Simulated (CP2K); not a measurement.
# A workflow on C2H3Cl3 (1,1,2-trichloroethane), part 2 of 2

CP2K 2026.2. Earlier steps stand in the parts before.

## 3. Vibrational wavenumbers at PM6 (run 2)

The input, mol.inp:

```
&FORCE_EVAL
   METHOD QUICKSTEP
   &DFT
      CHARGE 0
      MULTIPLICITY 1
      &QS
         METHOD PM6
         EPS_DEFAULT 1.0E-10
         &SE
            &COULOMB
               CUTOFF [angstrom] 50
               RC_RANGE [angstrom] 0
            &END
            &EXCHANGE
               CUTOFF [angstrom] 50
               RC_RANGE [angstrom] 0
            &END
         &END
      &END
      &POISSON
         PERIODIC NONE
         POISSON_SOLVER ANALYTIC
      &END
      &SCF
         SCF_GUESS ATOMIC
         EPS_SCF 1.0E-08
         MAX_SCF 100
         ADDED_MOS 2
         &DIAGONALIZATION
            ALGORITHM STANDARD
         &END
         &MIXING
            METHOD DIRECT_P_MIXING
            ALPHA 0.4
         &END
      &END
      &PRINT
         &MOMENTS
            PERIODIC F
            REFERENCE COM
            MAX_MOMENT 1
         &END
         &MULLIKEN OFF
         &END
         &HIRSHFELD OFF
         &END
      &END
   &END
   &SUBSYS
      ! box in angstrom
      &CELL
         ABC [angstrom] 13.3 12.4 12.7
         PERIODIC NONE
      &END
      &COORD
         UNIT bohr
         Cl     9.3700029     9.4909680    12.9661498
         C     11.1682323    12.0540300    11.7223774
         C     13.9072561    11.2565392    11.4450904
         Cl    15.5743177    11.6027937    14.3320722
         Cl    15.4051608    13.3050609     9.2305430
         H     10.3197944    12.5758666     9.8702852
         H     10.9417146    13.7064463    12.9993032
         H     14.1374966     9.2649190    10.7719869
      &END
      &TOPOLOGY
         &CENTER_COORDINATES
         &END
      &END
   &END
&END

! normal modes by finite differences
&VIBRATIONAL_ANALYSIS
   DX 0.005
   INTENSITIES T
   NPROC_REP 1
   &PRINT
      &PROGRAM_RUN_INFO ON
      &END
   &END
&END

&GLOBAL
   PROJECT mol
   RUN_TYPE VIBRATIONAL_ANALYSIS
   PRINT_LEVEL LOW
&END
```

Launch:

```console
OMP_NUM_THREADS=1 cp2k.psmp -i mol.inp > mol.out 2>&1
```

Log (excerpt; [...] marks lines left out):

```text
CP2K| version string:                                       CP2K version 2026.2
[...]
 GLOBAL| Method name                                                        CP2K
[...]
 GLOBAL| Run type                                           VIBRATIONAL_ANALYSIS
[...]
                             - Atoms:                                          8
[...]
                             - Spherical basis functions:                     38
[...]
  Dipole moment [Debye]
    X=    0.00079528 Y=   -0.00618659 Z=   -0.00041862     Total=     0.00625152
 VIB|
[...]
 VIB|Frequency (cm^-1)  5.3631524612E+01    2.0045789963E+02    2.6113045367E+02
 VIB|IR int (KM/Mole)   3.4520642573E+00    3.1021061234E+00    2.2397423864E+00
[...]
 VIB|Frequency (cm^-1)  1.2026714308E+03    1.2365952914E+03    1.2833335525E+03
 VIB|IR int (KM/Mole)   1.3249452145E+01    1.8713363860E+01    2.1751403385E+01
[...]
 VIB|Frequency (cm^-1)  2.6296952362E+03    2.6407537794E+03    2.7058159780E+03
 VIB|IR int (KM/Mole)   4.4353075710E+01    1.5428003378E+02    8.8064261817E+01
[...]
```

It took 3.6 s on 1 thread of Intel Xeon Platinum 8488C (Sapphire Rapids), shared host; peak memory 0.19 GiB.

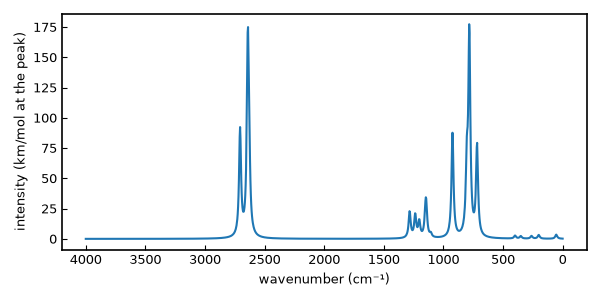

Harmonic infrared spectrum, unscaled, lines broadened by 10 cm⁻¹.

## 4. Results

The summary covers parts 1 to 2.

| quantity | value |
| --- | --- |
| run 1, PM6: total energy at the end | -38.57460 Eh |
| run 1, PM6: dipole moment | 1.23 D |
| run 1, PM6: heat of formation | -32.9 kcal/mol |
| run 2, PM6: lowest harmonic wavenumber | 54 cm⁻¹ |
| run 2, PM6: highest harmonic wavenumber | 2706 cm⁻¹ |
| run 2, PM6: zero-point energy | 117.2 kJ/mol |

**Reading.** The optimisation (run 1, PM6) took 22 steps. The measured heat of formation at 298 K is -36.2 kcal/mol (CRC Handbook of Chemistry and Physics); the method is off by +3.3 kcal/mol. All 18 modes (run 2, PM6) are real, so the shape is a minimum at this level.
